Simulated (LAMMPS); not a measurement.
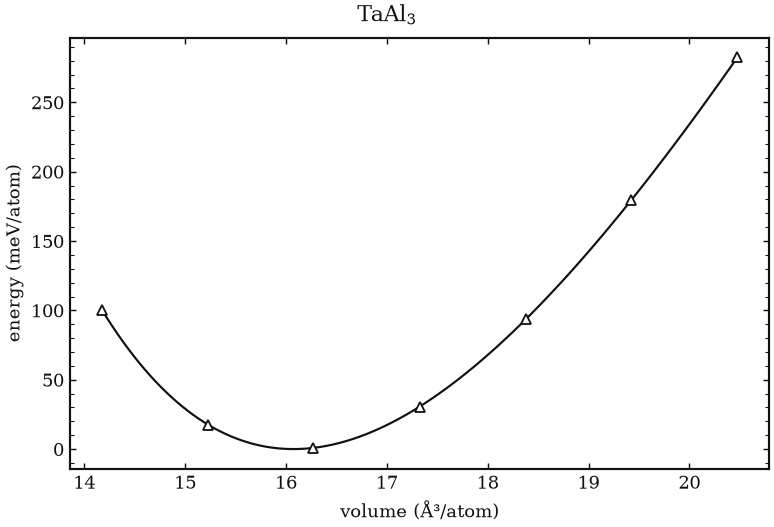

Plotted: energy against volume for TaAl₃, space group I4/mmm (No. 139).

Structure:
```xyz
4
Lattice="-1.9206 1.9206 4.2701 1.9206 -1.9206 4.2701 1.9206 1.9206 -4.2701" Properties=species:S:1:pos:R:3 pbc="T T T"
Ta    0.0000    0.0000    4.2701
Al    1.9206    0.0000    2.1351
Al    0.0000    1.9206    2.1351
Al    0.0000    0.0000    0.0000
```

Computed with LAMMPS 22 Jul 2025 update 4: interatomic potential or force field; energies at scaled volumes of the given cell, shape and fractions fixed unless a setting frees them, counted from the fit's minimum, third-order Birch-Murnaghan fit.

- method: MEAM
- potentials: library.meam

From this curve and the settings, what does the calculation give for the pressure at the same points?

The pressure falls from 18.76 GPa at volume 14.18 Å³/atom to −16.60 GPa at 20.48 Å³/atom, and changes sign near 16.1 Å³/atom.

```tsv
volume (Å³/atom)	pressure (GPa)
14.18	18.76
15.23	6.97
16.27	-1.34
17.33	-7.36
18.38	-11.62
19.42	-14.56
20.48	-16.60
```

Keep in mind: cross terms by mixing rule; shape and atomic fractions are frozen while scaling, which makes layered, chain and framework solids too stiff.

Run time: the LAMMPS run behind this took 0.09 s of wall time on one thread of Arm Neoverse V2. The command was `lmp -in in.lammps -log none -nocite`. The host was shared with other jobs.
